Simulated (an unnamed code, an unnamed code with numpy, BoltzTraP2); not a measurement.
# Band extrema and thermoelectric coefficients of MnO2, part 3 of 4

Wanted: the gap, valleys, effective masses and constant-relaxation-time transport of MnO2.

unnamed code; DFT LDA+U, scalar-relativistic, plane waves, PAW.

So far, gap on the ground-state mesh (eV): step 2 (a first look on a coarse mesh) 1.85; step 3 (relaxation) 1.74; step 4 (tight relaxation) 1.74; step 5 (bands over the whole zone) 1.74. The relaxed cell has a = 2.850, c = 4.360 Å (conventional setting).

## Step 6: Search between mesh points

An extremum need not lie on a mesh point. Small steps around each candidate give slope and curvature, and a Newton step moves towards the true extremum.

File input.yaml:

```yaml
crystal:
  lattice:
    - [2.8498756713, 0.0, 0.0]
    - [-1.4249378357, 2.468064729, 0.0]
    - [0.0, 0.0, 4.3601789482]
  atoms:
    - { symbol: Mn, position: [0.0, 0.0, 0.5], spin: 2.98 }
    - { symbol: O, position: [0.6666666667, 0.3333333333, 0.2856320059] }
    - { symbol: O, position: [0.3333333333, 0.6666666667, 0.7143679941] }
kpoints:
  mp_grid: { grid: [12, 12, 6] }
hamiltonian:
  xc: lda
  hubbard: { sites: [{ species: Mn, l: d, u_eff: 3.9 }] }
scf:
  occupations: { method: gaussian, width: 0.01 }
  n_extra_bands: 9
output:
  eigenvalues: true
  populations: true
  eigenstates:
    kpoints:
      - [0.0, 0.277777778, 0.3]
      - [0.032075015, 0.26174027, 0.3]
      - [0.0, 0.305555556, 0.3]
      - [0.0, 0.277777778, 0.3490733]
      - [0.022680461, 0.286079403, 0.3]
      - [0.022680461, 0.246795692, 0.3]
      - [0.022680461, 0.266437547, 0.334700064]
      - [0.022680461, 0.266437547, 0.265299936]
      [... 68 more points cut here ...]
magnetization:
  spin_polarized: true
checkpoint:
  read: start.run
  write: ck
  compress: false
  write_wavefunctions: false
  write_every: 100000
```

On the command line:

```
$ dft run input.yaml --threads 2 --pin off --max-ram 5120MiB --backend cpu --events-out ev --progress --plain --runs-dir out
```

Numbers of over 12 decimals in the logs are rounded to 6 here.

The log of the run:

```text
[...]
Crystal: 3 atoms, lattice volume = 30.668 Å³
Basis set: ecut = 420 eV, 591 PW (Γ)
Bands: 23, of which v1, the nominal top of the filled ones, is band 14 counted from 1 (13 counted from 0)
Symmetry: 12 space group operations
[...]
k-points: 100 of 864
[...]
SCF iter   2: F=-4948.877287 eV  HF=-4948.877287 eV  |F-HF|=4.27e-11  |Δ(HF+E_count)|=   1.58e-8  Δρ=2.44e-7 (↑2.05e-7 ↓2.44e-7)  dr2=4.97e-11  dr2_m=1.95e-13  M=3.000 μB ∫|m|=3.367 μB  ethr=1.00e-12  ⟨swp⟩=5.0  Hψ=14258  notcnv=0
SCF 1 converged in 2 iterations: F = -4948.877287 eV  dr2 = 4.97e-11
[...]
SCF converged after 2 iterations
Magnetization: 3.0000 μB (15.0000 up, 12.0000 down)
Absolute magnetization: 3.3689 μB (∫|ρ↑−ρ↓|, with the PAW one-centre terms)
[...]
Per-site moments (μB) at R_I (Å): [(2.712992, 0.780584), (-0.074489, 0.780584), (-0.074489, 0.780584)]
Free energy (F): -4948.877287 eV
[...]
Internal energy: -4948.877287 eV  (E = F + TS)
E sigma→0 (E₀):  -4948.877287 eV
Fermi energy:    8.909886 eV
[...]
--- Band table (eV; the first three rows and the last of 200) ---
  k-point 0 ↑: bands = [... 10 lower, 4.3237, 7.2262, 7.2404, 7.2404, 7.7422, 11.2263, 11.2263, 15.7729, ... 5 higher]
  k-point 1 ↑: bands = [... 10 lower, 4.3204, 6.8880, 7.2199, 7.2199, 7.8068, 11.2496, 11.2496, 16.1552, ... 5 higher]
  k-point 2 ↑: bands = [... 10 lower, 4.3140, 6.2745, 7.1804, 7.1804, 7.8505, 11.2962, 11.2962, 17.0740, ... 5 higher]
  k-point 99 ↓: bands = [... 10 lower, 6.0081, 6.0081, 10.9015, 11.4329, 11.4329, 12.7931, 12.7931, 20.9324, ... 5 higher]
Occupation matrices written to <dir>
--- Löwdin populations: 3 sites ---
  site symbol       q [e]    m [muB]
     0     Mn     13.6107     3.1097
     1      O      6.6335    -0.0665
     2      O      6.6335    -0.0665
  spilling = 0.004529 (of n_electrons = 27.000000)
```

Elapsed: 5 s, on 2 threads of Arm Neoverse V2, shared host; peak memory 0.4 GiB; 9.4 s of CPU time.

The cell carries a net spin moment of 3.00 μB and an absolute one of 3.37 μB.

## Step 7: Locating the extrema

input.yaml, the sections that differ from step 6:

```yaml
output:
  eigenvalues: true
  populations: true
  eigenstates:
    kpoints:
      - [0.0, 0.296092789, 0.312905224]
      - [0.010691672, 0.290746953, 0.312905224]
      - [0.0, 0.305352048, 0.312905224]
      - [0.0, 0.296092789, 0.329262991]
      - [0.007560154, 0.298859997, 0.312905224]
      - [0.007560154, 0.285765427, 0.312905224]
      - [0.007560154, 0.292312712, 0.324471912]
      - [0.007560154, 0.292312712, 0.301338536]
      [... 68 more points cut here ...]
# crystal, kpoints, hamiltonian, scf, magnetization, checkpoint: as in step 6
```

The log of the run:

```text
[...]
Crystal: 3 atoms, lattice volume = 30.668 Å³
Basis set: ecut = 420 eV, 591 PW (Γ)
Bands: 23, of which v1, the nominal top of the filled ones, is band 14 counted from 1 (13 counted from 0)
Symmetry: 12 space group operations
[...]
k-points: 100 of 864
[...]
k-point 2 ↑: bands = [... 10 lower, 4.3140, 6.2745, 7.1804, 7.1804, 7.8505, 11.2962, 11.2962, 17.0740, ... 5 higher]
  k-point 99 ↓: bands = [... 10 lower, 6.0081, 6.0081, 10.9015, 11.4329, 11.4329, 12.7931, 12.7931, 20.9324, ... 5 higher]
Occupation matrices written to <dir>
--- Löwdin populations: 3 sites ---
  site symbol       q [e]    m [muB]
     0     Mn     13.6107     3.1097
     1      O      6.6335    -0.0665
     2      O      6.6335    -0.0665
  spilling = 0.004529 (of n_electrons = 27.000000)
[key lines of the parts left out:]
SCF converged after 2 iterations
Magnetization: 3.0000 μB (15.0000 up, 12.0000 down)
Free energy (F): -4948.877287 eV
Fermi energy:    8.909886 eV
```

Elapsed: 5 s, on 2 threads; peak memory 0.39 GiB.

The cell carries a net spin moment of 3.00 μB and an absolute one of 3.37 μB.

## Step 8: Curvature at the band edges

The curvature is taken from levels at small steps around each extremum, in 13 directions and at two step lengths.

input.yaml, the sections that differ from step 7:

```yaml
output:
  eigenvalues: true
  populations: true
  eigenstates:
    kpoints:
      - [0.0, 0.296150691, 0.310992184]
      - [0.003628574, 0.294336404, 0.310992184]
      - [0.0, 0.299293129, 0.310992184]
      - [0.0, 0.296150691, 0.316543736]
      - [0.00256579, 0.297089835, 0.310992184]
      - [0.00256579, 0.292645757, 0.310992184]
      - [0.00256579, 0.294867796, 0.314917724]
      - [0.00256579, 0.294867796, 0.307066644]
      [... 257 more points cut here ...]
# crystal, kpoints, hamiltonian, scf, magnetization, checkpoint: as in step 7
```

The log of the run:

```text
[...]
Crystal: 3 atoms, lattice volume = 30.668 Å³
Basis set: ecut = 420 eV, 591 PW (Γ)
Bands: 23, of which v1, the nominal top of the filled ones, is band 14 counted from 1 (13 counted from 0)
Symmetry: 12 space group operations
[...]
k-points: 100 of 864
[...]
SCF iter   2: F=-4948.877287 eV  HF=-4948.877287 eV  |F-HF|=4.27e-11  |Δ(HF+E_count)|=   1.58e-8  Δρ=2.44e-7 (↑2.05e-7 ↓2.44e-7)  dr2=4.97e-11  dr2_m=1.95e-13  M=3.000 μB ∫|m|=3.367 μB  ethr=1.00e-12  ⟨swp⟩=5.0  Hψ=14258  notcnv=0
SCF 1 converged in 2 iterations: F = -4948.877287 eV  dr2 = 4.97e-11
[...]
SCF converged after 2 iterations
Magnetization: 3.0000 μB (15.0000 up, 12.0000 down)
Absolute magnetization: 3.3689 μB (∫|ρ↑−ρ↓|, with the PAW one-centre terms)
[...]
Per-site moments (μB) at R_I (Å): [(2.712992, 0.780584), (-0.074489, 0.780584), (-0.074489, 0.780584)]
Free energy (F): -4948.877287 eV
[...]
Internal energy: -4948.877287 eV  (E = F + TS)
E sigma→0 (E₀):  -4948.877287 eV
Fermi energy:    8.909886 eV
[...]
--- Band table (eV; the first three rows and the last of 200) ---
  k-point 0 ↑: bands = [... 10 lower, 4.3237, 7.2262, 7.2404, 7.2404, 7.7422, 11.2263, 11.2263, 15.7729, ... 5 higher]
  k-point 1 ↑: bands = [... 10 lower, 4.3204, 6.8880, 7.2199, 7.2199, 7.8068, 11.2496, 11.2496, 16.1552, ... 5 higher]
  k-point 2 ↑: bands = [... 10 lower, 4.3140, 6.2745, 7.1804, 7.1804, 7.8505, 11.2962, 11.2962, 17.0740, ... 5 higher]
  k-point 99 ↓: bands = [... 10 lower, 6.0081, 6.0081, 10.9015, 11.4329, 11.4329, 12.7931, 12.7931, 20.9324, ... 5 higher]
Occupation matrices written to <dir>
--- Löwdin populations: 3 sites ---
  site symbol       q [e]    m [muB]
     0     Mn     13.6107     3.1097
     1      O      6.6335    -0.0665
     2      O      6.6335    -0.0665
  spilling = 0.004529 (of n_electrons = 27.000000)
```

Run time: 9.1 s. Hardware: 2 threads; peak memory 0.45 GiB.

This step gave:

- gap: 1.664 eV
- least direct gap at the extrema: 1.855 eV

Principal masses from central differences at 0.008 and 0.03 1/Å; none where several bands meet, where no mass tensor could be fitted or where the gap at the point is too small for a parabola. Band extrema:

```csv
band,point,k1,k2,k3,valleys in the zone,degeneracy,E - E_VBM (eV),direct gap there (eV),m1 (m_e),m2 (m_e),m3 (m_e),DOS mass of one valley (m_e),conductivity mass (m_e),non-parabolicity (1/eV)
conduction,"(0,0.3,0.31)",0,0.2962,0.311,6,1,1.664,1.855,0.487,1.07,1.1,0.828,0.768,-
conduction,Γ-K 0.89,0.2966,0.2966,0,6,1,2.094,2.837,0.742,4.77,9.36,3.21,1.8,-
conduction,A,0,0,-0.5,1,2,2.388,2.576,-,-,-,-,-,-
valence,"(0.04,0.11,0.48)",0.0392,0.1071,0.4779,12,1,0,2.564,-,-,-,-,-,-
valence,"(0,0.2,0.18)",0,0.1989,0.1805,6,1,-0.0039,2.162,1.85,2.79,5.22,3,2.75,-
```

Cartesian directions of the cell. Directional masses, by row:

```csv
band,point,branch from the edge,offset from the edge (eV),m along 100 (m_e),m along 010 (m_e),m along 001 (m_e),m along 110 (m_e),m along 101 (m_e),m along 011 (m_e),m along 111 (m_e)
conduction,"(0,0.3,0.31)",1,0,1.06,0.486,1.09,0.669,1.08,0.654,0.749
conduction,Γ-K 0.89,1,0,1.12,2.29,3.16,3.84,0.968,6.73,2.41
conduction,A,1,0,1.82,1.83,-,1.82,3.55,3.82,2.59
conduction,A,2,0,1.01,1.01,-,1.01,1.98,1.91,1.53
valence,"(0.04,0.11,0.48)",1,0,15.3,1.16,14.4,1.47,23.7,1.99,1.98
valence,"(0,0.2,0.18)",1,0,5.07,2.25,2.26,3.07,3.22,1.88,2.3
```

The refined gap is 1.664 eV, 73 meV under the value on the ground-state mesh, which misses an extremum.

## Step 9: Transport from the interpolated bands

Boltzmann transport with one relaxation time: doping only moves the chemical potential, and τ drops out of the Seebeck and Hall coefficients.

This step: DFT LDA+U, scalar-relativistic, plane waves, PAW (unnamed code with numpy post-processing).

Numbers from this step:

```yaml
hole_density_of_states_mass_at_300_k: 12.9 m_e, all valleys
electron_density_of_states_mass_at_300_k: 1.8 m_e, all valleys; rough where light
gap_used: 1.664 eV
```

Rigid bands, constant relaxation time; rows that the mesh does not resolve are left out; y agrees with x. Transport, by row, the first 40 of 48 rows:

```csv
T (K),"doping (cm^-3, + holes)",mu - E_VBM (eV),S x (uV/K),S z (uV/K),sigma/tau x (1/(Ω m s)),sigma/tau z (1/(Ω m s)),kappa_e/tau x (W/(m K s)),kappa_e/tau z (W/(m K s)),S² sigma/tau x (W/(m K² s)),S² sigma/tau z (W/(m K² s)),"R_H, B along z (cm³/C)",Lorenz number (1e-8 V²/K²),conductivity mass (m_e),minority/majority carriers,mean S with tau ~ 1/DOS (uV/K)
300,-1.00e21,1.837,-59.9,-59.3,3.08e19,1.81e19,2.12e14,1.25e14,1.10e11,6.36e10,-0.00513,2.29,1.06,1.60e-31,-21.4
300,-3.00e20,1.742,-113.6,-112.2,1.06e19,6.30e18,6.66e13,3.96e13,1.36e11,7.94e10,-0.0177,2.1,0.924,2.10e-29,-70
300,-1.00e20,1.69,-186.4,-184.8,3.70e18,2.23e18,2.17e13,1.29e13,1.29e11,7.61e10,-0.0534,1.95,0.878,4.70e-28,-137.5
300,-3.00e19,1.65,-281,-279.3,1.13e18,6.84e17,6.37e12,3.82e12,8.94e10,5.34e10,-0.178,1.87,0.86,7.50e-27,-228.7
300,-1.00e19,1.619,-372.9,-371.2,3.80e17,2.30e17,2.11e12,1.26e12,5.28e10,3.16e10,-0.535,1.85,0.855,7.50e-26,-319.3
300,-3.00e18,1.586,-475.7,-473.9,1.14e17,6.91e16,6.30e11,3.78e11,2.58e10,1.55e10,-1.78,1.84,0.853,8.70e-25,-421.6
300,-1.00e18,1.558,-570.1,-568.2,3.81e16,2.30e16,2.10e11,1.26e11,1.24e10,7.44e9,-5.36,1.83,0.852,7.90e-24,-515.9
300,-1.00e17,1.498,-768.3,-766.5,3.81e15,2.30e15,2.10e10,1.26e10,2.25e9,1.35e9,-53.6,1.83,0.852,8.00e-22,-714.1
300,1.00e17,0.2421,979.9,992,1.12e15,4.11e14,4.57e9,1.61e9,1.08e9,4.04e8,13.7,1.35,3.18,8.00e-22,992.1
300,1.00e18,0.1826,781.5,793.6,1.12e16,4.11e15,4.57e10,1.61e10,6.86e9,2.59e9,1.37,1.35,3.18,8.00e-24,793.7
300,3.00e18,0.1542,686.8,698.9,3.37e16,1.23e16,1.37e11,4.82e10,1.59e10,6.02e9,0.455,1.35,3.18,8.80e-25,699.1
300,1.00e19,0.123,583.1,595.1,1.12e17,4.11e16,4.58e11,1.61e11,3.82e10,1.45e10,0.137,1.35,3.18,7.90e-26,595.3
300,3.00e19,0.0944,488.4,500.3,3.37e17,1.23e17,1.38e12,4.84e11,8.04e10,3.09e10,0.0456,1.35,3.18,8.70e-27,500.8
300,1.00e20,0.0625,384.6,396.1,1.12e18,4.13e17,4.61e12,1.63e12,1.66e11,6.47e10,0.0137,1.36,3.18,7.60e-28,397.3
300,3.00e20,0.032,289.8,300.2,3.36e18,1.25e18,1.41e13,5.00e12,2.82e11,1.13e11,0.00461,1.38,3.18,7.80e-29,303.4
300,1.00e21,-0.0071,185.7,192.7,1.12e19,4.27e18,4.95e13,1.81e13,3.84e11,1.59e11,0.0014,1.47,3.18,5.20e-30,202.2
600,-1.00e21,1.816,-114.8,-115,2.84e19,1.68e19,3.52e14,2.11e14,3.74e11,2.21e11,-0.00506,2.08,1.15,1.30e-15,-52.7
600,-3.00e20,1.71,-191.3,-190.4,9.56e18,5.68e18,1.11e14,6.63e13,3.50e11,2.06e11,-0.0175,1.93,1.02,3.30e-14,-129.1
600,-1.00e20,1.638,-276.3,-275,3.31e18,1.97e18,3.70e13,2.22e13,2.53e11,1.49e11,-0.0531,1.86,0.983,4.00e-13,-213.3
600,-3.00e19,1.57,-376.3,-375,1.01e18,6.01e17,1.11e13,6.64e12,1.43e11,8.45e10,-0.177,1.84,0.969,5.00e-12,-312.9
600,-1.00e19,1.512,-469.9,-468.6,3.37e17,2.01e17,3.70e12,2.21e12,7.45e10,4.42e10,-0.533,1.83,0.965,4.60e-11,-406.3
600,-3.00e18,1.449,-573.3,-571.9,1.01e17,6.05e16,1.11e12,6.64e11,3.33e10,1.98e10,-1.78,1.82,0.964,5.20e-10,-509.6
600,-1.00e18,1.392,-667.9,-666.5,3.38e16,2.02e16,3.70e11,2.21e11,1.51e10,8.96e9,-5.33,1.82,0.963,4.70e-9,-604.2
600,-1.00e17,1.273,-866.2,-864.8,3.38e15,2.02e15,3.70e10,2.21e10,2.54e9,1.51e9,-53.3,1.82,0.963,4.70e-7,-802.5
600,1.00e17,0.5193,1027,1035,1.09e15,4.27e14,8.36e9,3.64e9,1.15e9,4.57e8,12.8,1.3,3.23,4.70e-7,1051
600,1.00e18,0.4003,828.7,836.2,1.09e16,4.27e15,8.35e10,3.63e10,7.51e9,2.98e9,1.28,1.3,3.23,4.70e-9,853
600,3.00e18,0.3434,734.1,741.5,3.28e16,1.28e16,2.51e11,1.09e11,1.77e10,7.04e9,0.426,1.3,3.23,5.20e-10,758.4
600,1.00e19,0.2811,630.3,637.8,1.09e17,4.27e16,8.36e11,3.64e11,4.34e10,1.74e10,0.128,1.3,3.23,4.70e-11,654.6
600,3.00e19,0.2241,535.6,543,3.28e17,1.28e17,2.51e12,1.09e12,9.41e10,3.78e10,0.0426,1.3,3.23,5.20e-12,559.9
600,1.00e20,0.161,431.7,439.1,1.09e18,4.27e17,8.40e12,3.66e12,2.04e11,8.24e10,0.0128,1.31,3.24,4.60e-13,456.1
600,3.00e20,0.1019,336.6,343.9,3.27e18,1.28e18,2.55e13,1.12e13,3.71e11,1.52e11,0.00423,1.32,3.24,4.90e-14,361.2
600,1.00e21,0.0311,231.6,238.6,1.09e19,4.29e18,8.87e13,3.96e13,5.83e11,2.44e11,0.00125,1.39,3.25,3.70e-15,256.6
900,-1.00e21,1.78,-160.2,-160.5,2.52e19,1.49e19,4.21e14,2.46e14,6.46e11,3.84e11,-0.00502,1.85,1.3,3.60e-10,-86.2
900,-3.00e20,1.656,-247.1,-246.9,8.34e18,4.95e18,1.34e14,7.94e13,5.09e11,3.01e11,-0.0174,1.79,1.17,5.90e-9,-174.3
900,-1.00e20,1.56,-336.2,-335.7,2.87e18,1.70e18,4.55e13,2.70e13,3.24e11,1.92e11,-0.0529,1.76,1.14,6.10e-8,-263.6
900,-3.00e19,1.463,-437.8,-437.3,8.71e17,5.17e17,1.37e13,8.13e12,1.67e11,9.89e10,-0.177,1.75,1.12,7.10e-7,-365.3
900,-1.00e19,1.377,-531.9,-531.3,2.91e17,1.73e17,4.58e12,2.72e12,8.24e10,4.88e10,-0.531,1.75,1.12,6.40e-6,-459.4
900,-3.00e18,1.283,-635.4,-634.8,8.74e16,5.20e16,1.39e12,8.20e11,3.53e10,2.09e10,-1.77,1.76,1.12,7.20e-5,-562.9
900,-1.00e18,1.198,-729.4,-729,2.92e16,1.73e16,4.90e11,2.85e11,1.55e10,9.22e9,-5.3,1.85,1.12,6.50e-4,-657.4
900,-1.00e17,1.024,-877.2,-890.4,3.16e15,1.87e15,3.35e11,1.49e11,2.43e9,1.48e9,-47.9,11.1,-,0.058,-841.4
```

Mean of the diagonal. Seebeck coefficient against p-type doping:

```csv
p-type doping (cm^-3),300 K (μV/K),600 K (μV/K),900 K (μV/K)
1.0e17,984,1030,717
1.0e18,786,831,856
3.0e18,691,736,766
1.0e19,587,633,663
3.0e19,492,538,568
1.0e20,388,434,464
3.0e20,293,339,369
1.0e21,188,234,265
```

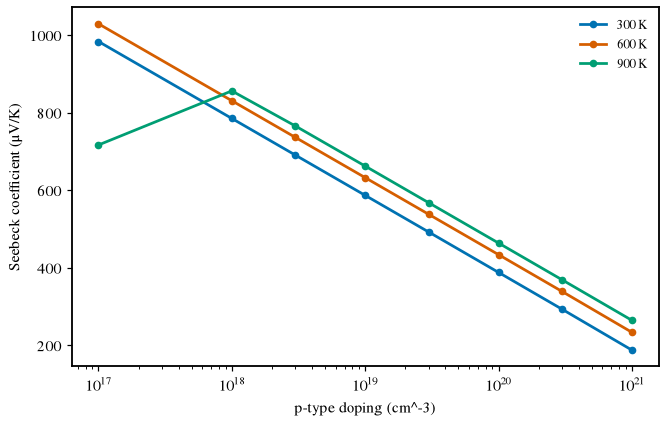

Seebeck coefficient against p-type doping.

The density of states has structure finer than the step of the table below, so its rows give means over 0.2 eV, whole bins alone (the curve runs from -1.5 to 3.16 eV). Peaks (eV: height): -0.80: 4.19, -0.04: 1.58, 2.44: 2.92, 2.86: 4.69.

Density of states against energy, zero at the valence-band maximum; means over each step:

```csv
energy (eV),density of states (states/eV/cell)
-1.4,2.59
-1.2,2.46
-1.0,2.98
-0.8,3.37
-0.6,1.29
-0.4,1.02
-0.2,0.904
0.0,0.712
0.2,0
0.4,0
0.6,0
0.8,0
1.0,0
1.2,0
1.4,0
1.6,0.0118
1.8,0.243
2.0,0.720
2.2,1.77
2.4,2.46
2.6,2.98
2.8,4.41
3.0,3.28
```

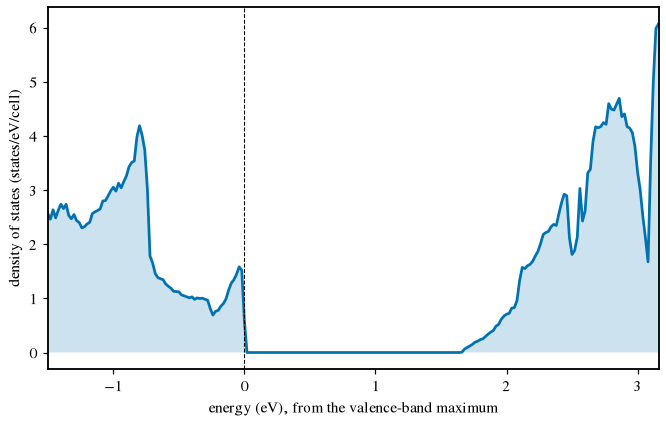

Density of states, plotted against energy.

Settings: bands on 18×18×10 points, 1873 star functions (5 a point), sums on 96×96×55; no shift of the gap.

[end of part 3 of 4]

[Launcher and loader lines and one remark on files are left out of these logs.]

[Logs are printed without paths, hosts, clocks, repeated set-up lines and the standing remarks that a program may print on its own settings, such as how far it seeks lower states.]

[Hosts, paths, dates, database ids (printed as entryN), source tags and the programs' standing remarks are cut or masked in the printed files.]
